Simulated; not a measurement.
# A series of single points on YSb

System: YSb (2 atoms in the cell).
Method: Kohn-Sham DFT of a periodic cell, HSE06, built-in PAW, no spin polarisation.

The 5 runs differ only in the geometry, by an even scaling of the cell at fixed fractional positions. The structure derives from an entry of the Crystallography Open Database.

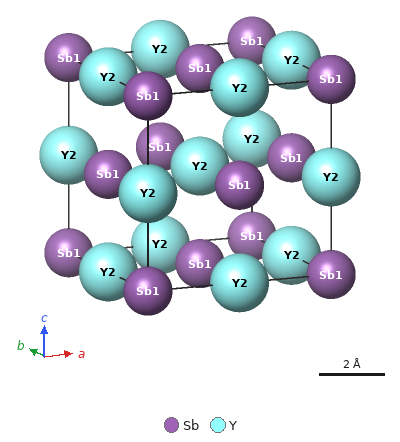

Figure 1. The structure of run 3 (spheres-only view of the cell 4 times as large as that of the calculation, set on its symmetry axes, seen slightly off an axis; atoms are numbered from 1 in the order of the input).

## Input of run 3
```yaml
crystal:
  lattice:
    - [0.0, 3.1154972861, 3.1154972861]
    - [3.1154972861, 0.0, 3.1154972861]
    - [3.1154972861, 3.1154972861, 0.0]
  atoms:
    - { symbol: Sb, position: [0.0, 0.0, 0.0] }
    - { symbol: "Y", position: [0.5, 0.5, 0.5] }
hamiltonian:
  xc: hse06
  pseudopotentials: { kind: paw }
kpoints:
  mp_grid: { grid: [4, 4, 4] }
scf:
  occupations: { method: fermi_dirac, width: 0.05 }
output:
  forces: true
  stress: true
  eigenvalues: true
```

Run 2 differs from it as follows:
```diff
-    - [0.0, 3.1154972861, 3.1154972861]
-    - [3.1154972861, 0.0, 3.1154972861]
-    - [3.1154972861, 3.1154972861, 0.0]
+    - [0.0, 3.074227562, 3.074227562]
+    - [3.074227562, 0.0, 3.074227562]
+    - [3.074227562, 3.074227562, 0.0]
```

## Results, with one run withheld

| run | volume per atom (Å³) | free energy per atom, from the lowest run given (meV) | pressure (GPa) |
| --- | --- | --- | --- |
| 1 | 28.461 | 7.13 | 2.82 |
| 2 | 29.054 | ? | ? |
| 3 | 30.240 | 0.00 | −1.32 |
| 4 | 30.833 | 7.01 | −2.45 |
| 5 | 31.426 | 18.01 | −3.47 |

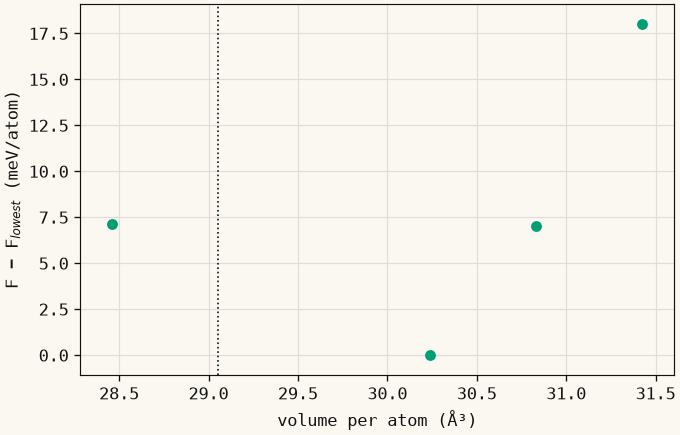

Figure 2. Free energy per atom of the runs given; the dotted line marks run 2.

What should run 2 give?

A quadratic polynomial in V^(−2/3) (the Birch–Murnaghan form), fitted to the 4 runs given, misses them by at most 0.01 meV per atom. With x = V^(−2/3) − 0.10310 Å⁻², it reads F = −0.2681 − 3453.6 x + 1.2515e+06 x² (meV per atom). At run 2 it gives −0.43 meV per atom, and the run itself gives −0.44. The slope of the fit gives a pressure −dF/dV of 1.30 GPa there, and the run prints 1.30 GPa. The fit has its minimum at 29.611 Å³ per atom, where V d²F/dV² gives 65.7 GPa: the bulk modulus at this level, since symmetry fixes the shape and the positions.

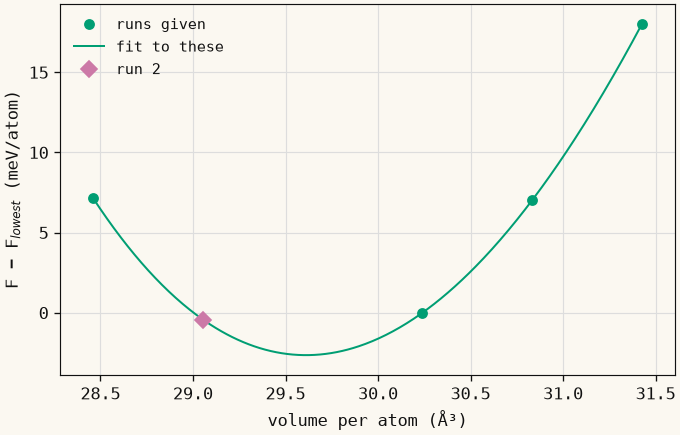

Figure 3. The fit and the withheld run.

## Output, shortened to warnings, some set-up lines, iterations and results (run 2)
```
Warning: output.stress: scf.convergence.dr2_threshold = 1e-7 eV (the SCF's general default) is looser than the 2e-10 eV advised for a printed stress (1e-10 eV for each atom of the cell: 2). What an SCF threshold leaves in a stress goes as its square root, and in the free energy as the threshold itself, and one threshold admits the most on a small cell: of the crystals measured, under no hybrid …
Warning: output.stress: scf.exx.energy_threshold = 1e-6 eV is looser than the 2e-8 eV advised for a stress under a hybrid functional (1e-8 eV for each atom of the cell: 2). Every SCF of the exchange loop can meet its threshold on dr2 while the loop round them stops early: no threshold on dr2 bounds what that leaves in the stress. Set scf.exx.energy_threshold to 2e-8 eV or tighter. The threshold …
Basis set: ecut = 420 eV, 1139 PW (Γ), exchange–correlation on 60×60×60 points (8 copies of the dense FFT grid, shifted against one another)
Symmetry: 48 space group operations
k-points: 8 of 64
Initial density: superposition of atomic densities (neutral atoms: chi_scale 0, normalization atom), corrected by the library's trained network
[...]
SCF iter   1: F=—  HF=-10335.478866 eV  |F-HF|=—  |Δ(HF+E_count)|=         —  Δρ=1.60e-3  dr2=2.56e-3  ethr=1.77e-3  ⟨swp⟩=5.6  Hψ=540  notcnv=0
SCF iter   2: F=—  HF=-10335.478735 eV  |F-HF|=—  |Δ(HF+E_count)|=   1.31e-4  Δρ=5.88e-4  dr2=2.22e-4  ethr=8.51e-7  ⟨swp⟩=2.6  Hψ=663  notcnv=0
SCF iter   3: F=—  HF=-10335.478715 eV  |F-HF|=—  |Δ(HF+E_count)|=   2.04e-5  Δρ=2.98e-4  dr2=2.05e-5  ethr=8.51e-7  ⟨swp⟩=3.9  Hψ=278  notcnv=0
SCF iter   4: F=—  HF=-10335.478747 eV  |F-HF|=—  |Δ(HF+E_count)|=   3.23e-5  Δρ=5.73e-5  dr2=8.75e-7  ethr=7.89e-8  ⟨swp⟩=3.0  Hψ=271  notcnv=0
SCF iter   5: F=-10335.478749 eV  HF=-10335.478749 eV  |F-HF|=5.94e-8  |Δ(HF+E_count)|=   1.70e-6  Δρ=1.34e-5  dr2=7.88e-8  ethr=3.37e-9  ⟨swp⟩=4.0  Hψ=375  notcnv=0
[... 9 lines ...]
SCF iter   1: F=—  HF=-10342.548040 eV  |F-HF|=—  |Δ(HF+E_count)|=         —  Δρ=5.83e-5  dr2=3.10e-6  ethr=4.07e-7  ⟨swp⟩=4.0  Hψ=326  notcnv=0
SCF iter   2: F=—  HF=-10342.548039 eV  |F-HF|=—  |Δ(HF+E_count)|=   1.12e-6  Δρ=2.10e-5  dr2=1.55e-7  ethr=1.05e-8  ⟨swp⟩=3.2  Hψ=274  notcnv=0
SCF iter   3: F=—  HF=-10342.548039 eV  |F-HF|=—  |Δ(HF+E_count)|=   2.77e-7  Δρ=5.36e-6  dr2=1.98e-8  ethr=3.80e-10  ⟨swp⟩=4.4  Hψ=383  notcnv=0
SCF iter   4: F=-10342.548039 eV  HF=-10342.548039 eV  |F-HF|=4.07e-10  |Δ(HF+E_count)|=   6.88e-9  Δρ=6.82e-7  dr2=7.65e-10  ethr=5.44e-11  ⟨swp⟩=3.8  Hψ=357  notcnv=0
SCF 3 converged in 4 iterations: F = -10342.548039 eV  dr2 = 7.65e-10
  Residual-converged pass: ⟨swp⟩=3.0  Hψ=285  notcnv=0  max |occ|·‖R‖ = 2.4e-6 eV (tolerance 2.4e-6 eV)  dr2=8.07e-10  dr2_onsite=4.04e-11  max |Δocc| = 8.0e-15
hybrid outer 2: dexx = +3.784e-7 eV, tail = 7.13e-9 eV, Δε = 1.50e-3 eV (about 3.90e-5 eV left of the loop's levels)
hybrid SCF converged: 2 outer / 11 inner (+5 warm-up), last move |dexx| = 3.78e-7 eV, tail = 7.13e-9 eV
Stability not checked: this state was not tested for a lower state beside it, because the functional holds exact exchange (a hybrid, or Hartree-Fock), whose exchange loop this test does not read (fock_operator; see scf.lower_state_search)
Free energy (F): -10342.548039 eV
Frozen-core exchange: fock
Harris-Foulkes:  -10342.548039 eV  (|F-HF|=4.07e-10)
Internal energy: -10342.547977 eV  (E = F + TS)
E sigma→0 (E₀):  -10342.548008 eV
Entropy (-TS):   -0.000062 eV (-0.031 meV/atom)
Fermi energy:    10.268336 eV
--- Per-component energies (eV) ---
  E_band       = -313.653044
  E_kinetic    = 512.955258
  E_local      = -2190.581807  (includes V_loc(G=0)·N_el)
  E_nonlocal   = 412.397262
  E_hartree    = 924.872881
  E_xc         = -250.829374
  E_vxc        = -237.136941  (∫ρ·V_xc dr)
  E_exx        = -67.777510  (= α·E_x^exact, valence–valence)
  E_paw        = -7404.499461  (= ΣΔE_a)
  E_vpaw       = -525.477698  (= ΣTr[D̂ρ^β])
  E_aug_tail   = 0.000001  (compensation charges beyond the density's cutoff)
  E_ewald      = -2278.729942
  E_core_change = -0.355284  (= ΣΔE_core)
  E_smearing   = -0.000062  (= −TS)
  E_closure    = -0.000001  (closes the sum)
  Σ components = -10342.548039   (vs F -10342.548039, Δ=0.00e0)
--- Forces (eV/Å), atoms counted from 1 ---
  atom   1  Sb     0.00000000     0.00000000     0.00000000
  atom   2  Y      0.00000000    -0.00000000    -0.00000000
  max |Σ_I F_I| component: 3.12e-29 eV/Å
--- Stress (GPa, compression-positive) ---
        1.300963       0.000000       0.000000
        0.000000       1.300963      -0.000000
       -0.000000       0.000000       1.300963
  P = ⅓ Tr σ = 1.3010 GPa (13.010 kbar)
```

Warnings of the run: the exchange loop's threshold is looser than advised for the stress; the SCF threshold is looser than advised for the printed stress.

Run times: 5 timed runs behind this (HSE06 single point; inputs of 2 atoms) needed 8.1 to 13 s of wall time each (median 8.9 s), on one NVIDIA H100 GPU, with 2 threads of AMD EPYC 7R13 (Zen 3). The hosts were shared with other jobs. The program was a development build.
